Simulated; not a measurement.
Run report: Al$_{2}$H$_{6}$, molecular dynamics

System: Al$_{2}$H$_{6}$.
Method: RKS r2SCAN/def2-SVP.

The geometry comes from this level: PBE0-D4/def2-TZVP. Figures and captions count atoms from 1; the log counts them from 0 in places.

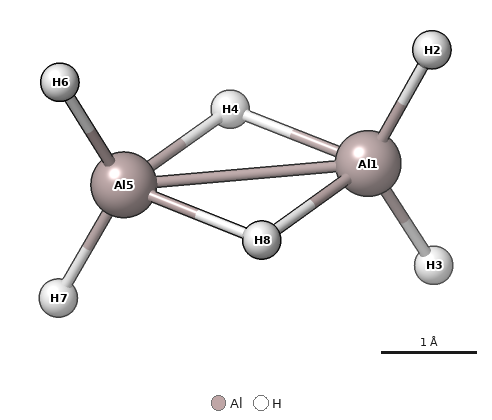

*The input geometry (ball-and-stick view, seen at a tilt; atoms are numbered from 1 in the order of the input). Sticks mark near contacts.*

**Input**
```yaml
crystal:
  periodic: [false, false, false]
  atoms:
    - {symbol: Al, position_ang: [-0.387752, 0.457601, -1.152453]}
    - {symbol: H, position_ang: [0.050137, 1.937746, -1.477023]}
    - {symbol: H, position_ang: [-1.231182, -0.530460, -2.047211]}
    - {symbol: H, position_ang: [-0.978163, 0.388980, 0.483275]}
    - {symbol: Al, position_ang: [0.386624, -0.458479, 1.152459]}
    - {symbol: H, position_ang: [1.229481, 0.542652, 2.032948]}
    - {symbol: H, position_ang: [-0.041424, -1.937853, 1.493743]}
    - {symbol: H, position_ang: [0.972279, -0.400188, -0.485748]}
basis:
  gaussian: {orbitals: def2-SVP}
hamiltonian: {xc: {name: r2SCAN}}
md: {timestep: 0.5 fs, n_steps: 15, ensemble: nvt_nose_hoover, temperature: 700, initial_velocities: maxwell_boltzmann, seed: 199}
scf: {omitted_lower_state_checks: [starts]}
```

Hardware: 4 threads of Arm Neoverse V1, 95 GiB of memory available, shared host.

Launch command:
```bash
dft run in.yaml --threads 4 --pin off --events-out ev --progress --plain --max-ram 3916MiB
```

**What the program printed**
```
Functional definition: r2SCAN
  name "r2SCAN"
  cite "Furness, Kaplan, Ning, Perdew & Sun, J. Phys. Chem. Lett. 11, 8208 (2020) doi:10.1021/acs.jpclett.0c02405"
  cite "Furness, Kaplan, Ning, Perdew & Sun, J. Phys. Chem. Lett. 11, 9248 (2020) doi:10.1021/acs.jpclett.0c03077"
  parent r2scan
  parameter k0 = 0.174
  parameter k1 = 0.065
  parameter a1 = 4.9479
  exchange = r2scan_x(k0 = k0, k1 = k1, a1 = a1)
  correlation = r2scan_c
these checks for a lower state are left out or cut short: starts
734 factors; their error is unknown
mean field evaluation 1: about -13284.6451 eV, gradient 1.3e1 eV
mean field evaluation 2: about -13285.3297 eV, gradient 4.3e0 eV
mean field evaluation 4: about -13285.4084 eV, gradient 8.8e-2 eV
mean field evaluation 8: about -13285.3726 eV, gradient 6.9e-4 eV
mean field -13285.37264325 eV, -488.2284394904 hartree, gradient 4.7e-5 eV, S^2 0.000000; 0 other end points of the search recorded, 0 dependent functions left out
the calculation of the forces begins
reference -13285.37265654 eV, -488.2284399787 hartree; 16, 16 occupied and 50, 50 virtual orbitals, 734 factors
md step     0: t =     0.00 fs  T =   700.0 K  F+E_penalty+E_count = -13285.37264325 eV  E_kin = 0.542892 eV  conserved = -13284.82975125 eV  (19 SCF iters)
these checks for a lower state are left out or cut short: starts, cluster_reference, orbital_swaps, neighbouring_geometries, increment
734 factors; their error is unknown
mean field evaluation 16: about -13285.3650 eV, gradient 2.9e-4 eV
mean field -13285.36503232 eV, -488.2281597937 hartree, gradient 4.5e-6 eV, S^2 0.000000; 0 other end points of the search recorded, 0 dependent functions left out
[... from here on the field's lines of each further geometry are left out, up to the last ...]
md step     1: t =     0.50 fs  T =   690.3 K  F+E_penalty+E_count = -13285.36503232 eV  E_kin = 0.535345 eV  conserved = -13284.82968773 eV  (25 SCF iters)
md step     2: t =     1.00 fs  T =   664.1 K  F+E_penalty+E_count = -13285.34460354 eV  E_kin = 0.515054 eV  conserved = -13284.82955054 eV  (25 SCF iters)
md step     3: t =     1.50 fs  T =   624.2 K  F+E_penalty+E_count = -13285.31343739 eV  E_kin = 0.484078 eV  conserved = -13284.82936180 eV  (25 SCF iters)
md step     4: t =     2.00 fs  T =   574.2 K  F+E_penalty+E_count = -13285.27445136 eV  E_kin = 0.445312 eV  conserved = -13284.82914587 eV  (26 SCF iters)
md step     5: t =     2.50 fs  T =   518.5 K  F+E_penalty+E_count = -13285.23101661 eV  E_kin = 0.402104 eV  conserved = -13284.82892639 eV  (26 SCF iters)
md step     6: t =     3.00 fs  T =   461.5 K  F+E_penalty+E_count = -13285.18658164 eV  E_kin = 0.357883 eV  conserved = -13284.82872420 eV  (26 SCF iters)
md step     7: t =     3.50 fs  T =   407.2 K  F+E_penalty+E_count = -13285.14434306 eV  E_kin = 0.315830 eV  conserved = -13284.82855489 eV  (26 SCF iters)
md step     8: t =     4.00 fs  T =   359.3 K  F+E_penalty+E_count = -13285.10699246 eV  E_kin = 0.278626 eV  conserved = -13284.82842875 eV  (26 SCF iters)
md step     9: t =     4.50 fs  T =   320.1 K  F+E_penalty+E_count = -13285.07654704 eV  E_kin = 0.248283 eV  conserved = -13284.82835078 eV  (27 SCF iters)
md step    10: t =     5.00 fs  T =   291.5 K  F+E_penalty+E_count = -13285.05426299 eV  E_kin = 0.226057 eV  conserved = -13284.82832144 eV  (26 SCF iters)
md step    11: t =     5.50 fs  T =   273.9 K  F+E_penalty+E_count = -13285.04062146 eV  E_kin = 0.212432 eV  conserved = -13284.82833758 eV  (25 SCF iters)
md step    12: t =     6.00 fs  T =   267.1 K  F+E_penalty+E_count = -13285.03537222 eV  E_kin = 0.207164 eV  conserved = -13284.82839409 eV  (26 SCF iters)
md step    13: t =     6.50 fs  T =   269.9 K  F+E_penalty+E_count = -13285.03761595 eV  E_kin = 0.209361 eV  conserved = -13284.82848458 eV  (25 SCF iters)
md step    14: t =     7.00 fs  T =   280.6 K  F+E_penalty+E_count = -13285.04591167 eV  E_kin = 0.217592 eV  conserved = -13284.82860135 eV  (25 SCF iters)
the calculation of the forces begins
reference -13285.05841499 eV, -488.2168918149 hartree; 16, 16 occupied and 50, 50 virtual orbitals, 734 factors
these checks for a lower state are left out or cut short: starts
734 factors; their error is unknown
mean field -13285.05840161 eV, -488.2168913232 hartree, gradient 2.6e-5 eV, S^2 0.000000; 0 other end points of the search recorded, 0 dependent functions left out
the calculation of the forces begins
reference -13285.05841499 eV, -488.2168918149 hartree; 16, 16 occupied and 50, 50 virtual orbitals, 734 factors
md step    15: t =     7.50 fs  T =   296.6 K  F+E_penalty+E_count = -13285.05840161 eV  E_kin = 0.230008 eV  conserved = -13284.82873616 eV  (11 SCF iters)
```

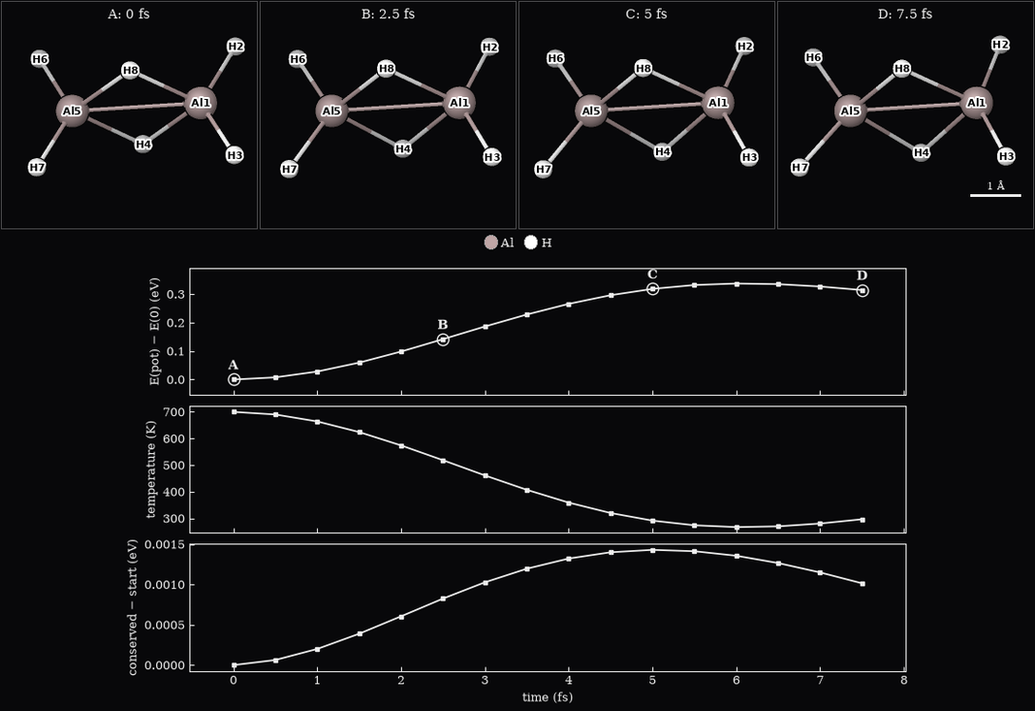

*Frames of the molecular dynamics (ball-and-stick, seen at a tilt) above the curves, on which the letters mark them.*

The trajectory kept here has 16 frames over 7.5 fs. The temperature starts at 700 K, ranges from 267 to 700 K and averages 295 K over the second half. The potential energy ends 0.314 eV above its first value. The conserved quantity stays within 0.0014 eV. After an unweighted best fit of the last frame on the first, the root-mean-square displacement is 0.15 Å.

```
Total energy: -13285.05841499 eV, -488.2168918149 hartree
Atom 0 at    -0.384389     0.459348    -1.142806 Å, force    -0.135286    -0.568813     0.171030 eV/Å
Atom 1 at     0.130133     1.953089    -1.225577 Å, force    -0.091843    -0.051737    -0.264396 eV/Å
Atom 2 at    -1.192972    -0.643351    -2.001657 Å, force     0.247884     0.502159     0.015537 eV/Å
Atom 3 at    -1.144427     0.318999     0.488694 Å, force     0.900101    -0.177157    -0.243612 eV/Å
Atom 4 at     0.377477    -0.449157     1.118517 Å, force    -0.168834    -0.986560     1.361878 eV/Å
Atom 5 at     1.298685     0.463932     2.026189 Å, force    -0.086421     0.302807    -0.141462 eV/Å
Atom 6 at     0.004553    -1.912938     1.814969 Å, force     0.050805     0.672131    -0.687481 eV/Å
Atom 7 at     1.059961    -0.475158    -0.452324 Å, force    -0.716405     0.307171    -0.211495 eV/Å
Dipole moment:    -0.085574     0.123132    -0.302829 e Å
Checks for a lower state left out: starts
```

**Trajectory as extended XYZ (Å, eV, eV/Å), 16 frames, from step=0 to step=15**
```
8
Properties=species:S:1:pos:R:3:forces:R:3 step=0 time_fs=0.0 energy=-13285.37264 temperature=700.0
Al   -0.3878    0.4576   -1.1525   -0.0032   0.0050  -0.0187
H     0.0501    1.9377   -1.4770    0.0119   0.0491  -0.0145
H    -1.2312   -0.5305   -2.0472   -0.0277  -0.0305  -0.0286
H    -0.9782    0.3890    0.4833    0.0300  -0.0124  -0.0153
Al    0.3866   -0.4585    1.1525    0.0088  -0.0089   0.0156
H     1.2295    0.5427    2.0329    0.0277   0.0304   0.0327
H    -0.0414   -1.9379    1.4937   -0.0141  -0.0465   0.0119
H     0.9723   -0.4002   -0.4857   -0.0334   0.0139   0.0168
8
Properties=species:S:1:pos:R:3:forces:R:3 step=1 time_fs=0.5 energy=-13285.36503 temperature=690.3
Al   -0.3873    0.4582   -1.1518   -0.0899  -0.2290  -0.0114
H     0.0542    1.9335   -1.4575    0.0341   0.1359  -0.0557
H    -1.2336   -0.5451   -2.0475    0.0642   0.0862   0.0431
H    -0.9992    0.3872    0.4869    0.1674  -0.0580  -0.0621
Al    0.3862   -0.4573    1.1499   -0.1071  -0.2591   0.0881
H     1.2321    0.5324    2.0306    0.0594   0.1027   0.0657
H    -0.0404   -1.9470    1.5212    0.0311   0.1486  -0.0652
H     0.9867   -0.4090   -0.4824   -0.1593   0.0726  -0.0024
8
Properties=species:S:1:pos:R:3:forces:R:3 step=2 time_fs=1.0 energy=-13285.34460 temperature=664.1
Al   -0.3869    0.4588   -1.1512   -0.1755  -0.4494  -0.0071
H     0.0584    1.9296   -1.4381    0.0558   0.2187  -0.0937
H    -1.2359   -0.5595   -2.0477    0.1497   0.1976   0.1087
H    -1.0199    0.3853    0.4904    0.2989  -0.0997  -0.1063
Al    0.3859   -0.4561    1.1473   -0.2142  -0.4946   0.1664
H     1.2350    0.5224    2.0283    0.0897   0.1718   0.0968
H    -0.0394   -1.9559    1.5486    0.0713   0.3294  -0.1446
H     1.0008   -0.4177   -0.4790   -0.2758   0.1262  -0.0201
8
Properties=species:S:1:pos:R:3:forces:R:3 step=3 time_fs=1.5 energy=-13285.31344 temperature=624.2
Al   -0.3865    0.4594   -1.1505   -0.2564  -0.6497  -0.0051
H     0.0627    1.9262   -1.4189    0.0756   0.2934  -0.1278
H    -1.2378   -0.5734   -2.0476    0.2267   0.3008   0.1661
H    -1.0398    0.3831    0.4936    0.4222  -0.1366  -0.1471
Al    0.3855   -0.4550    1.1448   -0.3091  -0.7086   0.2498
H     1.2380    0.5129    2.0263    0.1169   0.2355   0.1242
H    -0.0381   -1.9639    1.5756    0.1056   0.4912  -0.2239
H     1.0141   -0.4260   -0.4757   -0.3815   0.1739  -0.0363
8
Properties=species:S:1:pos:R:3:forces:R:3 step=4 time_fs=2.0 energy=-13285.27445 temperature=574.2
Al   -0.3861    0.4599   -1.1499   -0.3289  -0.8240  -0.0044
H     0.0672    1.9236   -1.4000    0.0922   0.3563  -0.1575
H    -1.2392   -0.5866   -2.0471    0.2935   0.3938   0.2140
H    -1.0587    0.3806    0.4965    0.5354  -0.1685  -0.1836
Al    0.3850   -0.4539    1.1423   -0.3892  -0.8962   0.3378
H     1.2413    0.5039    2.0246    0.1393   0.2921   0.1461
H    -0.0367   -1.9708    1.6021    0.1334   0.6309  -0.3010
H     1.0266   -0.4340   -0.4724   -0.4756   0.2156  -0.0514
8
Properties=species:S:1:pos:R:3:forces:R:3 step=5 time_fs=2.5 energy=-13285.23102 temperature=518.5
Al   -0.3858    0.4603   -1.1493   -0.3901  -0.9675  -0.0043
H     0.0719    1.9217   -1.3815    0.1044   0.4038  -0.1824
H    -1.2399   -0.5989   -2.0462    0.3491   0.4749   0.2514
H    -1.0763    0.3777    0.4990    0.6371  -0.1949  -0.2154
Al    0.3845   -0.4529    1.1398   -0.4527  -1.0542   0.4298
H     1.2449    0.4956    2.0233    0.1555   0.3399   0.1610
H    -0.0349   -1.9761    1.6278    0.1544   0.7469  -0.3743
H     1.0379   -0.4414   -0.4693   -0.5577   0.2512  -0.0657
8
Properties=species:S:1:pos:R:3:forces:R:3 step=6 time_fs=3.0 energy=-13285.18658 temperature=461.5
Al   -0.3855    0.4607   -1.1486   -0.4374  -1.0770  -0.0039
H     0.0768    1.9209   -1.3634    0.1110   0.4331  -0.2026
H    -1.2397   -0.6100   -2.0446    0.3931   0.5430   0.2778
H    -1.0924    0.3744    0.5009    0.7264  -0.2159  -0.2422
Al    0.3840   -0.4520    1.1374   -0.4983  -1.1807   0.5255
H     1.2489    0.4881    2.0223    0.1641   0.3776   0.1673
H    -0.0327   -1.9797    1.6527    0.1688   0.8389  -0.4423
H     1.0479   -0.4482   -0.4663   -0.6275   0.2810  -0.0797
8
Properties=species:S:1:pos:R:3:forces:R:3 step=7 time_fs=3.5 energy=-13285.14434 temperature=407.2
Al   -0.3852    0.4609   -1.1480   -0.4693  -1.1501  -0.0022
H     0.0820    1.9211   -1.3458    0.1112   0.4424  -0.2183
H    -1.2387   -0.6198   -2.0423    0.4250   0.5975   0.2930
H    -1.1068    0.3705    0.5022    0.8025  -0.2315  -0.2637
Al    0.3835   -0.4512    1.1350   -0.5256  -1.2751   0.6245
H     1.2533    0.4815    2.0217    0.1643   0.4046   0.1644
H    -0.0301   -1.9812    1.6765    0.1768   0.9073  -0.5041
H     1.0564   -0.4543   -0.4636   -0.6849   0.3049  -0.0935
8
Properties=species:S:1:pos:R:3:forces:R:3 step=8 time_fs=4.0 energy=-13285.10699 temperature=359.3
Al   -0.3849    0.4611   -1.1473   -0.4844  -1.1862   0.0019
H     0.0875    1.9223   -1.3288    0.1046   0.4313  -0.2303
H    -1.2365   -0.6282   -2.0394    0.4447   0.6377   0.2969
H    -1.1193    0.3661    0.5030    0.8650  -0.2418  -0.2799
Al    0.3829   -0.4506    1.1326   -0.5346  -1.3376   0.7260
H     1.2581    0.4758    2.0215    0.1558   0.4206   0.1518
H    -0.0271   -1.9806    1.6991    0.1789   0.9527  -0.5589
H     1.0633   -0.4598   -0.4610   -0.7301   0.3232  -0.1075
8
Properties=species:S:1:pos:R:3:forces:R:3 step=9 time_fs=4.5 energy=-13285.07655 temperature=320.1
Al   -0.3847    0.4611   -1.1467   -0.4821  -1.1858   0.0094
H     0.0932    1.9246   -1.3122    0.0912   0.4002  -0.2390
H    -1.2334   -0.6351   -2.0357    0.4522   0.6634   0.2896
H    -1.1297    0.3611    0.5030    0.9134  -0.2469  -0.2907
Al    0.3822   -0.4500    1.1303   -0.5258  -1.3691   0.8289
H     1.2633    0.4712    2.0217    0.1387   0.4261   0.1296
H    -0.0237   -1.9777    1.7203    0.1754   0.9759  -0.6060
H     1.0684   -0.4644   -0.4587   -0.7631   0.3361  -0.1217
8
Properties=species:S:1:pos:R:3:forces:R:3 step=10 time_fs=5.0 energy=-13285.05426 temperature=291.5
Al   -0.3846    0.4611   -1.1461   -0.4625  -1.1508   0.0212
H     0.0992    1.9278   -1.2963    0.0713   0.3510  -0.2453
H    -1.2291   -0.6404   -2.0314    0.4477   0.6743   0.2711
H    -1.1379    0.3555    0.5024    0.9477  -0.2469  -0.2961
Al    0.3815   -0.4496    1.1281   -0.5002  -1.3707   0.9316
H     1.2688    0.4676    2.0222    0.1136   0.4218   0.0985
H    -0.0198   -1.9725    1.7401    0.1667   0.9776  -0.6447
H     1.0717   -0.4682   -0.4567   -0.7842   0.3437  -0.1364
8
Properties=species:S:1:pos:R:3:forces:R:3 step=11 time_fs=5.5 energy=-13285.04062 temperature=273.9
Al   -0.3845    0.4609   -1.1454   -0.4260  -1.0838   0.0385
H     0.1053    1.9319   -1.2809    0.0456   0.2865  -0.2500
H    -1.2238   -0.6441   -2.0264    0.4310   0.6701   0.2416
H    -1.1438    0.3493    0.5010    0.9676  -0.2421  -0.2961
Al    0.3808   -0.4493    1.1260   -0.4591  -1.3440   1.0322
H     1.2746    0.4650    2.0230    0.0815   0.4088   0.0596
H    -0.0156   -1.9649    1.7584    0.1529   0.9582  -0.6743
H     1.0731   -0.4713   -0.4550   -0.7936   0.3463  -0.1514
8
Properties=species:S:1:pos:R:3:forces:R:3 step=12 time_fs=6.0 energy=-13285.03537 temperature=267.1
Al   -0.3844    0.4606   -1.1448   -0.3736  -0.9882   0.0618
H     0.1115    1.9366   -1.2662    0.0152   0.2100  -0.2538
H    -1.2174   -0.6461   -2.0208    0.4025   0.6508   0.2010
H    -1.1474    0.3425    0.4989    0.9729  -0.2326  -0.2907
Al    0.3800   -0.4491    1.1240   -0.4039  -1.2907   1.1283
H     1.2805    0.4634    2.0238    0.0438   0.3888   0.0144
H    -0.0110   -1.9551    1.7750    0.1344   0.9180  -0.6942
H     1.0726   -0.4734   -0.4537   -0.7913   0.3439  -0.1667
8
Properties=species:S:1:pos:R:3:forces:R:3 step=13 time_fs=6.5 energy=-13285.03762 temperature=269.9
Al   -0.3844    0.4603   -1.1441   -0.3065  -0.8679   0.0917
H     0.1178    1.9419   -1.2520   -0.0187   0.1256  -0.2572
H    -1.2101   -0.6466   -2.0147    0.3622   0.6162   0.1496
H    -1.1487    0.3352    0.4962    0.9635  -0.2185  -0.2801
Al    0.3792   -0.4490    1.1220   -0.3361  -1.2123   1.2172
H     1.2866    0.4628    2.0247    0.0021   0.3634  -0.0354
H    -0.0060   -1.9430    1.7900    0.1111   0.8570  -0.7037
H     1.0702   -0.4748   -0.4528   -0.7776   0.3366  -0.1821
8
Properties=species:S:1:pos:R:3:forces:R:3 step=14 time_fs=7.0 energy=-13285.04591 temperature=280.6
Al   -0.3844    0.4598   -1.1435   -0.2264  -0.7267   0.1282
H     0.1240    1.9474   -1.2385   -0.0548   0.0370  -0.2606
H    -1.2019   -0.6457   -2.0083    0.3105   0.5665   0.0876
H    -1.1477    0.3273    0.4928    0.9393  -0.2000  -0.2644
Al    0.3783   -0.4490    1.1202   -0.2573  -1.1104   1.2960
H     1.2927    0.4629    2.0256   -0.0419   0.3341  -0.0879
H    -0.0008   -1.9289    1.8033    0.0832   0.7751  -0.7017
H     1.0660   -0.4754   -0.4523   -0.7526   0.3244  -0.1972
8
Properties=species:S:1:pos:R:3:forces:R:3 step=15 time_fs=7.5 energy=-13285.05840 temperature=296.6
Al   -0.3844    0.4593   -1.1428   -0.1353  -0.5688   0.1710
H     0.1301    1.9531   -1.2256   -0.0918  -0.0517  -0.2644
H    -1.1930   -0.6434   -2.0017    0.2479   0.5022   0.0155
H    -1.1444    0.3190    0.4887    0.9001  -0.1772  -0.2436
Al    0.3775   -0.4492    1.1185   -0.1688  -0.9866   1.3619
H     1.2987    0.4639    2.0262   -0.0864   0.3028  -0.1415
H     0.0046   -1.9129    1.8150    0.0508   0.6721  -0.6875
H     1.0600   -0.4752   -0.4523   -0.7164   0.3072  -0.2115
```

**Results in brief**

```csv
quantity,value
outcome,finished
mean temperature over the second half,295 K
trajectory,"15 steps, 7.5 fs"
ensemble,nvt_nose_hoover
temperature in the input,700 K
time step,0.5 fs
potential energy (last step),−13285.0584 eV
SCF solution under orbital rotations (last step),stable
largest force (length of the vector) (last step),1.690 eV/Å
dipole moment (last step),1.62 D
wall time,15 s (CPU time 55 s)
peak memory,0.12 GiB
```

So short a trajectory is not equilibrated. The temperature stays far from the 700 K of the thermostat over the second half: the run isn't equilibrated.
